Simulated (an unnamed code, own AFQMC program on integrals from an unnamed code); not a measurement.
**AlSiH (singlet): quantum Monte Carlo beside coupled cluster, 6-31G**

Aim: compute AlSiH (singlet) with auxiliary-field quantum Monte Carlo on the same integrals as coupled cluster, and set the energies side by side.

Computed with the unnamed code, Gaussian basis, and an in-house AFQMC program on its integrals; all values are calculated. Level: 6-31G, frozen cores.

To be run: Full CI; PBE (unrestricted); CCSD(T) on RHF; r2SCAN (unrestricted); PBE0 (unrestricted); B3LYP (unrestricted); wB97M-V (unrestricted); B2PLYP (unrestricted); Full CI; CCSDT(Q) on RHF; CCSDTQ on RHF; CCSD(T) on RHF; CCSD(T) on RHF; PBE (unrestricted); r2SCAN (unrestricted); PBE0 (unrestricted); B3LYP (unrestricted); wB97M-V (unrestricted); B2PLYP (unrestricted); Phaseless AFQMC, CISD trial on RHF; Phaseless AFQMC, single-determinant trial on RHF; Free-projection AFQMC, single-determinant trial on RHF; UHF; CCSD(T) on UHF; CCSDT(Q) on UHF; CCSDTQ on UHF; Phaseless AFQMC, CISD trial on UHF; Phaseless AFQMC, single-determinant trial on UHF; Free-projection AFQMC, CISD trial on UHF; Free-projection AFQMC, single-determinant trial on UHF.

3 further runs of the same task are left out: 3 that didn't finish.

### 1 What is computed

The geometry is a PBE0/def2-TZVP stationary point (not a proven minimum).

3 atoms, charge 0, spin multiplicity 1.

Atoms are counted from 1 here; the program's logs count them from 0.

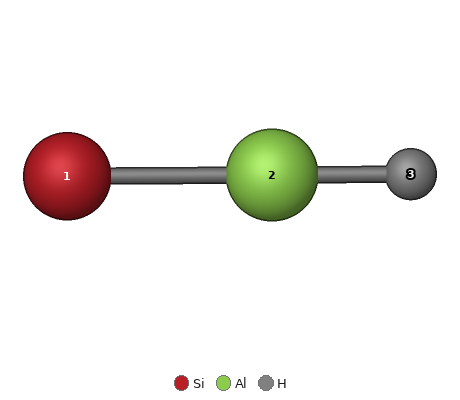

The structure; silicon red, aluminium green, hydrogen grey; atoms are numbered from 1 in the order of the file.

### 2 Full CI

in.yaml

```yaml
crystal:
  periodic: [false, false, false]
  atoms:
    - {symbol: Si, position_ang: [0.000000, 0.000000, 2.100805]}
    - {symbol: Al, position_ang: [0.000000, 0.000000, -0.252999]}
    - {symbol: H, position_ang: [0.000000, 0.000000, -1.847805]}
basis:
  gaussian: {orbitals: 6-31G}
correlation: {method: fci, electrons: outside_noble_gas}
```

On the command line:

```bash
dft run in.yaml --threads 1 --pin off --events-out ev --progress --plain --max-ram 16896MiB --backend cuda --devices 0, --max-vram 18GiB
```

Output, shortened:

```text
Functional definition: HF
  name "HF"
  cite "Fock, Z. Phys. 61, 126 (1930) doi:10.1007/BF01340294"
  parent pbe
[...]
541 factors; integrals over basis functions are off by at most 6.1e-8 eV
[...]
mean field -14455.94224883 eV, -531.2460790549 hartree, gradient 1.4e-6 eV, S^2 0.000000; 6 other end points of the search recorded, 0 dependent functions left out; unrestricted orbitals would lower it
10 core orbitals not correlated: weight in the atoms' cores, before any rotation towards them, 1.000 or more for the frozen orbitals, at most 0.000 for the correlated occupied ones
reference -14455.94224883 eV, -531.2460790549 hartree; 4, 4 occupied and 14, 14 virtual orbitals, 541 factors
state -14458.81853373 eV, -531.3517805754 hartree
Total energy: -14458.81853373 eV, -531.3517805754 hartree
```

Run time: 20 s. Hardware: 1 × NVIDIA H100 80GB HBM3 with 1 thread of AMD EPYC 7R13 (Zen 3), shared host; peak host memory 1.5 GiB.

From the report: 2,341,648 determinants, symmetry A1.

### 3 PBE (unrestricted)

in.yaml: that of step 2 with these lines changed.

```diff
@@ -8,2 +8,4 @@
   gaussian: {orbitals: 6-31G}
-correlation: {method: fci, electrons: outside_noble_gas}
+magnetization: {spin_polarized: true, initial_magnetization: 0}
+hamiltonian: {xc: {name: PBE}}
+output: {orbitals: {seedname: orbitals}}
```

On the command line:

```bash
dft run in.yaml --threads 1 --pin off --events-out ev --progress --plain --max-ram 5632MiB --backend cpu
```

Output, shortened:

```text
Functional definition: PBE
  name "PBE"
  cite "Perdew, Burke & Ernzerhof, Phys. Rev. Lett. 77, 3865 (1996) doi:10.1103/PhysRevLett.77.3865"
  parent pbe
[...]
310 factors; integrals over basis functions are off by at most 1.4e-4 eV
[...]
mean field -14478.57640588 eV, -532.0778689844 hartree, gradient 9.4e-6 eV, S^2 1.000001; 10 other end points of the search recorded, 0 dependent functions left out
reference -14478.57644048 eV, -532.0778702560 hartree; 14, 14 occupied and 14, 14 virtual orbitals, 310 factors
Total energy: -14478.57644048 eV, -532.0778702560 hartree
```

Wall time 3.2 s (1 thread of AMD EPYC 7R13 (Zen 3), shared host); peak memory 1.5 GiB.

From the report: ⟨S²⟩ of the determinant 1.000 (pure singlet: 0.00). The determinant is far from a pure spin state, so its energy mixes those of several spin states (harmless only where they are near-degenerate, as at dissociation).

### 4 CCSD(T) on RHF

in.yaml: that of step 3 with these lines changed.

```diff
@@ -8,4 +8,3 @@
   gaussian: {orbitals: 6-31G}
-magnetization: {spin_polarized: true, initial_magnetization: 0}
-hamiltonian: {xc: {name: PBE}}
-output: {orbitals: {seedname: orbitals}}
+magnetization: {spin_polarized: false}
+correlation: {method: ccsd_t, electrons: outside_noble_gas, hamiltonian_folder: ham}
```

On the command line:

```bash
dft run in.yaml --threads 1 --pin off --events-out ev --progress --plain --max-ram 16896MiB --backend cuda --devices 0, --max-vram 18GiB
```

Output, shortened:

```text
Functional definition: HF
  name "HF"
  cite "Fock, Z. Phys. 61, 126 (1930) doi:10.1007/BF01340294"
  parent pbe
[...]
310 factors; integrals over basis functions are off by at most 1.4e-4 eV
[...]
mean field -14455.94220058 eV, -531.2460772817 hartree, gradient 6.3e-6 eV, S^2 0.000000; 6 other end points of the search recorded, 0 dependent functions left out; unrestricted orbitals would lower it
[...]
reference -14455.94220058 eV, -531.2460772817 hartree; 4, 4 occupied and 14, 14 virtual orbitals, 310 factors
second order -1.96700102 eV of doubles, -0.00000000 eV of singles
cycle   1  -2.67941547 eV  change   -2.5e-7 eV  update   3.4e-3
[...]
cycle   9  -2.68119675 eV  change    1.7e-6 eV  update   6.2e-6
perturbative correction -0.08473476 eV, -0.0031139449 hartree
Total energy: -14458.70813208 eV, -531.3477233897 hartree
```

Run time: 7 s. Hardware: 1 × NVIDIA H100 80GB HBM3 with 1 thread of AMD EPYC 7R13 (Zen 3), shared host; peak host memory 1.5 GiB.

From the report: correlation -2.7659 eV; T1 0.029; largest double amplitude 0.17.

This run also writes the integrals to the folder ham.

### 5 r2SCAN (unrestricted)

in.yaml: that of step 4 with these lines changed.

```diff
@@ -8,3 +8,3 @@
   gaussian: {orbitals: 6-31G}
-magnetization: {spin_polarized: false}
-correlation: {method: ccsd_t, electrons: outside_noble_gas, hamiltonian_folder: ham}
+magnetization: {spin_polarized: true, initial_magnetization: 0}
+hamiltonian: {xc: {name: r2SCAN}}
```

On the command line:

```bash
dft run in.yaml --threads 1 --pin off --events-out ev --progress --plain --max-ram 5632MiB --backend cpu
```

Output, shortened:

```text
Functional definition: r2SCAN
  name "r2SCAN"
  cite "Furness, Kaplan, Ning, Perdew & Sun, J. Phys. Chem. Lett. 11, 8208 (2020) doi:10.1021/acs.jpclett.0c02405"
  cite "Furness, Kaplan, Ning, Perdew & Sun, J. Phys. Chem. Lett. 11, 9248 (2020) doi:10.1021/acs.jpclett.0c03077"
  parent r2scan
[...]
310 factors; integrals over basis functions are off by at most 1.4e-4 eV
[...]
mean field -14484.72722536 eV, -532.3039074313 hartree, gradient 8.0e-5 eV, S^2 1.000003; 8 other end points of the search recorded, 0 dependent functions left out
reference -14484.72723978 eV, -532.3039079613 hartree; 14, 14 occupied and 14, 14 virtual orbitals, 310 factors
Total energy: -14484.72723978 eV, -532.3039079613 hartree
```

Run time: 5.5 s. Hardware: 1 thread of AMD EPYC 7R13 (Zen 3), shared host; peak memory 1.5 GiB.

From the report: ⟨S²⟩ of the determinant 1.000 (pure singlet: 0.00). The determinant is far from a pure spin state, so its energy mixes those of several spin states (harmless only where they are near-degenerate, as at dissociation).

### 6 PBE0 (unrestricted)

in.yaml: that of step 5 with these lines changed.

```diff
@@ -9,2 +9,3 @@
 magnetization: {spin_polarized: true, initial_magnetization: 0}
-hamiltonian: {xc: {name: r2SCAN}}
+hamiltonian: {xc: {name: PBE0}}
+output: {orbitals: {seedname: orbitals}}
```

Launched as before.

Output, shortened:

```text
Functional definition: PBE0
  name "PBE0"
  cite "Adamo & Barone, J. Chem. Phys. 110, 6158 (1999) doi:10.1063/1.478522"
  cite "Perdew, Burke & Ernzerhof, Phys. Rev. Lett. 77, 3865 (1996) doi:10.1103/PhysRevLett.77.3865"
  parent pbe
[...]
310 factors; integrals over basis functions are off by at most 1.4e-4 eV
[...]
mean field -14479.79004752 eV, -532.1224694922 hartree, gradient 1.3e-5 eV, S^2 1.000000; 6 other end points of the search recorded, 0 dependent functions left out
reference -14479.79007351 eV, -532.1224704472 hartree; 14, 14 occupied and 14, 14 virtual orbitals, 310 factors
Total energy: -14479.79007351 eV, -532.1224704472 hartree
```

Run time: 2.8 s. Hardware: 1 thread of AMD EPYC 7R13 (Zen 3), shared host; peak memory 1.5 GiB.

From the report: ⟨S²⟩ of the determinant 1.000 (pure singlet: 0.00). The determinant is far from a pure spin state, so its energy mixes those of several spin states (harmless only where they are near-degenerate, as at dissociation).

### 7 B3LYP (unrestricted)

in.yaml: that of step 6 with these lines changed.

```diff
@@ -9,3 +9,2 @@
 magnetization: {spin_polarized: true, initial_magnetization: 0}
-hamiltonian: {xc: {name: PBE0}}
-output: {orbitals: {seedname: orbitals}}
+hamiltonian: {xc: {name: B3LYP}}
```

The command is unchanged.

Output, shortened:

```text
Functional definition: B3LYP
  name "B3LYP"
  cite "Stephens, Devlin, Chabalowski & Frisch, J. Phys. Chem. 98, 11623 (1994) doi:10.1021/j100096a001"
  cite "Becke, Phys. Rev. A 38, 3098 (1988) doi:10.1103/PhysRevA.38.3098"
  cite "Lee, Yang & Parr, Phys. Rev. B 37, 785 (1988) doi:10.1103/PhysRevB.37.785"
  cite "Vosko, Wilk & Nusair, Can. J. Phys. 58, 1200 (1980) doi:10.1139/p80-159"
[...]
310 factors; integrals over basis functions are off by at most 1.4e-4 eV
[...]
mean field -14487.37591528 eV, -532.4012449903 hartree, gradient 1.5e-5 eV, S^2 1.000000; 6 other end points of the search recorded, 0 dependent functions left out
reference -14487.37611750 eV, -532.4012524220 hartree; 14, 14 occupied and 14, 14 virtual orbitals, 310 factors
Total energy: -14487.37611750 eV, -532.4012524220 hartree
```

Wall time 2.5 s (1 thread of AMD EPYC 7R13 (Zen 3), shared host); peak memory 1.5 GiB.

From the report: ⟨S²⟩ of the determinant 1.000 (pure singlet: 0.00). The determinant is far from a pure spin state, so its energy mixes those of several spin states (harmless only where they are near-degenerate, as at dissociation).

### 8 wB97M-V (unrestricted)

in.yaml: that of step 7 with these lines changed.

```diff
@@ -9,2 +9,3 @@
 magnetization: {spin_polarized: true, initial_magnetization: 0}
-hamiltonian: {xc: {name: B3LYP}}
+hamiltonian: {xc: {name: wB97M-V}}
+output: {orbitals: {seedname: orbitals}}
```

The command is unchanged.

Output, shortened:

```text
Functional definition: wB97M-V
  name "wB97M-V"
  cite "Mardirossian & Head-Gordon, J. Chem. Phys. 144, 214110 (2016) doi:10.1063/1.4952647"
  cite "Becke, J. Chem. Phys. 107, 8554 (1997) doi:10.1063/1.475007"
  cite "Vydrov & Van Voorhis, J. Chem. Phys. 133, 244103 (2010) doi:10.1063/1.3521275"
  # Of w^i u^j: cxij and so on, Table III.
[...]
  gx(w, u) = 1 - cx + cx01*u + cx10*w
[...]
310 factors; integrals over basis functions are off by at most 1.4e-4 eV
146 factors; integrals over basis functions are off by at most 4.7e-6 eV
[...]
mean field -14485.04293121 eV, -532.3155094072 hartree, gradient 2.7e-5 eV, S^2 1.000000; 6 other end points of the search recorded, 0 dependent functions left out
reference -14485.04296949 eV, -532.3155108140 hartree; 14, 14 occupied and 14, 14 virtual orbitals, 310 factors
Total energy: -14485.04296949 eV, -532.3155108140 hartree
```

It took 9 s on 1 thread of AMD EPYC 7R13 (Zen 3), shared host; peak memory 1.5 GiB.

From the report: ⟨S²⟩ of the determinant 1.000 (pure singlet: 0.00). The determinant is far from a pure spin state, so its energy mixes those of several spin states (harmless only where they are near-degenerate, as at dissociation).

### 9 B2PLYP (unrestricted)

in.yaml: that of step 8 with these lines changed.

```diff
@@ -9,3 +9,3 @@
 magnetization: {spin_polarized: true, initial_magnetization: 0}
-hamiltonian: {xc: {name: wB97M-V}}
-output: {orbitals: {seedname: orbitals}}
+hamiltonian: {xc: {name: B2PLYP}}
+correlation: {electrons: outside_noble_gas}
```

Same command.

Output, shortened:

```text
Functional definition: B2PLYP
  name "B2PLYP"
  cite "Grimme, J. Chem. Phys. 124, 034108 (2006) doi:10.1063/1.2148954"
  cite "Becke, Phys. Rev. A 38, 3098 (1988) doi:10.1103/PhysRevA.38.3098"
  cite "Lee, Yang & Parr, Phys. Rev. B 37, 785 (1988) doi:10.1103/PhysRevB.37.785"
[...]
310 factors; integrals over basis functions are off by at most 1.4e-4 eV
[...]
mean field -14478.20942964 eV, -532.0643828565 hartree, gradient 2.3e-6 eV, S^2 1.000001; 6 other end points of the search recorded, 0 dependent functions left out
10 core orbitals not correlated: weight in the atoms' cores, before any rotation towards them, 1.000 or more for the frozen orbitals, at most 0.000 for the correlated occupied ones
reference -14478.20955772 eV, -532.0643875634 hartree; 4, 4 occupied and 14, 14 virtual orbitals, 310 factors
second order -2.42677368 eV of doubles, -0.00000000 eV of singles
Total energy: -14478.86478662 eV, -532.0884667811 hartree
```

Wall time 1.8 s (1 thread of AMD EPYC 7R13 (Zen 3), shared host); peak memory 1.5 GiB.

From the report: ⟨S²⟩ of the determinant 1.000 (pure singlet: 0.00). The determinant is far from a pure spin state, so its energy mixes those of several spin states (harmless only where they are near-degenerate, as at dissociation).

### 10 Full CI

in.yaml

```yaml
hamiltonian:
  integrals:
    folder: ../ham
correlation: {method: fci}
```

On the command line:

```bash
dft run in.yaml --threads 1 --pin off --events-out ev --progress --plain --max-ram 16896MiB --backend cuda --devices 0, --max-vram 18GiB
```

Output:

```text
Functional definition: HF
  name "HF"
  cite "Fock, Z. Phys. 61, 126 (1930) doi:10.1007/BF01340294"
  parent pbe
  exchange = exact_x
  correlation = 0
reference -14455.94220058 eV, -531.2460772817 hartree; 4, 4 occupied and 14, 14 virtual orbitals, 310 factors
state -14458.81847709 eV, -531.3517784939 hartree
Total energy: -14458.81847709 eV, -531.3517784939 hartree
```

It took 19 s on 1 × NVIDIA H100 80GB HBM3 with 1 thread of AMD EPYC 7R13 (Zen 3), shared host; peak host memory 1.5 GiB.

From the report: 2,341,648 determinants.

### 11 CCSDT(Q) on RHF

in.yaml

```yaml
crystal:
  periodic: [false, false, false]
  atoms:
    - {symbol: Si, position_ang: [0.000000, 0.000000, 2.100805]}
    - {symbol: Al, position_ang: [0.000000, 0.000000, -0.252999]}
    - {symbol: H, position_ang: [0.000000, 0.000000, -1.847805]}
basis:
  gaussian: {orbitals: 6-31G}
magnetization: {spin_polarized: false}
correlation: {method: ccsdt_q, electrons: outside_noble_gas}
```

Launched as before.

Output, shortened:

```text
Functional definition: HF
  name "HF"
  cite "Fock, Z. Phys. 61, 126 (1930) doi:10.1007/BF01340294"
  parent pbe
[...]
541 factors; integrals over basis functions are off by at most 6.1e-8 eV
[...]
mean field -14455.94224883 eV, -531.2460790549 hartree, gradient 1.4e-6 eV, S^2 0.000000; 6 other end points of the search recorded, 0 dependent functions left out; unrestricted orbitals would lower it
[...]
reference -14455.94224883 eV, -531.2460790549 hartree; 4, 4 occupied and 14, 14 virtual orbitals, 541 factors
second order -1.96703161 eV of doubles, -0.00000000 eV of singles
cycle   1  -2.38326738 eV  change   -4.2e-1 eV  update   9.7e-2
[...]
cycle  24  -2.82616162 eV  change   -4.6e-7 eV  update   3.7e-7
perturbative correction -0.03976283 eV, -0.0014612572 hartree
WARN: these amplitudes may be one of several solutions (largest doubles amplitude 0.63, level shift 0.00 eV)
Total energy: -14458.80817328 eV, -531.3513998359 hartree
```

It took 7.5 s on 1 × NVIDIA H100 80GB HBM3 with 1 thread of AMD EPYC 7R13 (Zen 3), shared host; peak host memory 1.5 GiB.

From the report: correlation -2.8659 eV; T1 0.025; largest double amplitude 0.63. The report flags that the cluster equations may have other roots.

### 12 CCSDTQ on RHF

in.yaml: that of step 11 with these lines changed.

```diff
@@ -9,2 +9,2 @@
 magnetization: {spin_polarized: false}
-correlation: {method: ccsdt_q, electrons: outside_noble_gas}
+correlation: {method: ccsdtq, electrons: outside_noble_gas}
```

Same command.

Output, shortened:

```text
Functional definition: HF
  name "HF"
  cite "Fock, Z. Phys. 61, 126 (1930) doi:10.1007/BF01340294"
  parent pbe
[...]
541 factors; integrals over basis functions are off by at most 6.1e-8 eV
[...]
mean field -14455.94224883 eV, -531.2460790549 hartree, gradient 1.4e-6 eV, S^2 0.000000; 6 other end points of the search recorded, 0 dependent functions left out; unrestricted orbitals would lower it
[...]
reference -14455.94224883 eV, -531.2460790549 hartree; 4, 4 occupied and 14, 14 virtual orbitals, 541 factors
second order -1.96703161 eV of doubles, -0.00000000 eV of singles
cycle   1  -2.38326780 eV  change   -4.2e-1 eV  update   9.7e-2
[...]
cycle  31  -2.87394957 eV  change   -3.8e-7 eV  update   2.4e-7
WARN: these amplitudes may be one of several solutions (largest doubles amplitude 0.93, level shift 0.00 eV)
Total energy: -14458.81619840 eV, -531.3516947535 hartree
```

It took 9.5 s on 1 × NVIDIA H100 80GB HBM3 with 1 thread of AMD EPYC 7R13 (Zen 3), shared host; peak host memory 1.5 GiB.

From the report: correlation -2.8739 eV; T1 0.024; largest double amplitude 0.93. The report flags that the cluster equations may have other roots.

### 13 CCSD(T) on RHF

in.yaml: that of step 12 with these lines changed.

```diff
@@ -7,4 +7,4 @@
 basis:
-  gaussian: {orbitals: 6-31G}
+  gaussian: {orbitals: def2-TZVPP}
 magnetization: {spin_polarized: false}
-correlation: {method: ccsdtq, electrons: outside_noble_gas}
+correlation: {method: ccsd_t, electrons: outside_noble_gas}
```

Launched as before.

Output, shortened:

```text
Functional definition: HF
  name "HF"
  cite "Fock, Z. Phys. 61, 126 (1930) doi:10.1007/BF01340294"
  parent pbe
[...]
582 factors; integrals over basis functions are off by at most 2.0e-3 eV
[...]
mean field -14457.78981573 eV, -531.3139758861 hartree, gradient 2.5e-6 eV, S^2 0.000000; 3 other end points of the search recorded, 0 dependent functions left out; unrestricted orbitals would lower it
[...]
reference -14457.78981573 eV, -531.3139758861 hartree; 4, 4 occupied and 84, 84 virtual orbitals, 582 factors
second order -4.31246625 eV of doubles, -0.00000000 eV of singles
cycle   1  -4.89496017 eV  change   -5.8e-1 eV  update   8.7e-2
[...]
cycle  13  -5.24121292 eV  change   -4.1e-6 eV  update   7.0e-6
perturbative correction -0.29195112 eV, -0.0107290059 hartree
Total energy: -14463.32297977 eV, -531.5173159142 hartree
```

Wall time 5 s (1 × NVIDIA H100 80GB HBM3 with 1 thread of AMD EPYC 7R13 (Zen 3), shared host); peak host memory 1.5 GiB.

From the report: correlation -5.5332 eV; T1 0.021; largest double amplitude 0.13.

### 14 CCSD(T) on RHF

in.yaml: that of step 13 with these lines changed.

```diff
@@ -7,3 +7,3 @@
 basis:
-  gaussian: {orbitals: def2-TZVPP}
+  gaussian: {orbitals: "def2-QZVPP.json"}
 magnetization: {spin_polarized: false}
```

Same command.

Output, shortened:

```text
Functional definition: HF
  name "HF"
  cite "Fock, Z. Phys. 61, 126 (1930) doi:10.1007/BF01340294"
  parent pbe
[...]
994 factors; integrals over basis functions are off by at most 1.2e-3 eV
[...]
mean field -14458.19584460 eV, -531.3288971717 hartree, gradient 4.6e-6 eV, S^2 0.000000; 2 other end points of the search recorded, 0 dependent functions left out; unrestricted orbitals would lower it
[...]
reference -14458.19584460 eV, -531.3288971717 hartree; 4, 4 occupied and 156, 156 virtual orbitals, 994 factors
second order -4.62908272 eV of doubles, -0.00000000 eV of singles
cycle   1  -5.11451046 eV  change   -4.9e-1 eV  update   8.5e-2
[...]
cycle  13  -5.45458471 eV  change   -4.7e-6 eV  update   7.2e-6
perturbative correction -0.31998729 eV, -0.0117593159 hartree
Total energy: -14463.97041659 eV, -531.5411087783 hartree
```

Run time: 4.7 s. Hardware: 1 × NVIDIA H100 80GB HBM3 with 1 thread of AMD EPYC 7R13 (Zen 3), shared host; peak host memory 1.5 GiB.

From the report: correlation -5.7746 eV; T1 0.021; largest double amplitude 0.12.

### 15 PBE (unrestricted)

in.yaml

```yaml
crystal:
  periodic: [false, false, false]
  atoms:
    - {symbol: Si, position_ang: [0.000000, 0.000000, 2.100805]}
    - {symbol: Al, position_ang: [0.000000, 0.000000, -0.252999]}
    - {symbol: H, position_ang: [0.000000, 0.000000, -1.847805]}
basis:
  gaussian: {orbitals: def2-TZVP}
magnetization: {spin_polarized: true, initial_magnetization: 0}
hamiltonian: {xc: {name: PBE}}
output: {orbitals: {seedname: orbitals}}
```

On the command line:

```bash
dft run in.yaml --threads 1 --pin off --events-out ev --progress --plain --max-ram 5632MiB --backend cpu
```

Output, shortened:

```text
Functional definition: PBE
  name "PBE"
  cite "Perdew, Burke & Ernzerhof, Phys. Rev. Lett. 77, 3865 (1996) doi:10.1103/PhysRevLett.77.3865"
  parent pbe
[...]
555 factors; their error is unknown
[...]
mean field -14480.34929805 eV, -532.1430215700 hartree, gradient 1.5e-5 eV, S^2 1.010478; 9 other end points of the search recorded, 0 dependent functions left out
reference -14480.34933213 eV, -532.1430228225 hartree; 14, 14 occupied and 66, 66 virtual orbitals, 555 factors
Total energy: -14480.34933213 eV, -532.1430228225 hartree
```

It took 8 s on 1 thread of AMD EPYC 7R13 (Zen 3), shared host; peak memory 1.5 GiB.

From the report: ⟨S²⟩ of the determinant 1.010 (pure singlet: 0.00). The determinant is far from a pure spin state, so its energy mixes those of several spin states (harmless only where they are near-degenerate, as at dissociation).

[end of part 1 of 3]
